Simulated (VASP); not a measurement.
# How the atoms sit in SnSe

SnSe, cubic, space group Fm3̄m (No. 225), with a = 6.002 Å. This is the relaxed structure, by r²SCAN in VASP.

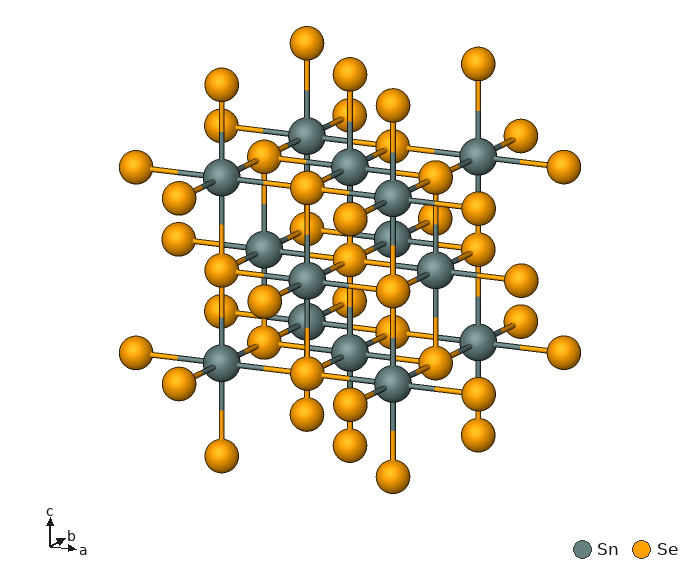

Atoms beyond the cell are drawn where they complete the neighbours of those inside.

Around each Sn lie six Se, at the corners of a regular octahedron, 3.00 Å away. The SnSe₆ octahedra share edges and corners with one another. Each Se is bound to six Sn. The bonds link all atoms into one three-dimensional net.

The conventional cell holds 4 formula units in 216.2 Å³, which makes a density of 6.07 g/cm³. The relaxed cell's volume is 0.9 % smaller than the measured one.

The run (VASP, cell relaxation, r2SCAN, spin-orbit, SnSe, 2 atoms, k-mesh 6×6×6, cutoff 400 eV) took 2.3 min on 2 MPI ranks of Intel Xeon 6975P-C (Granite Rapids), shared host.
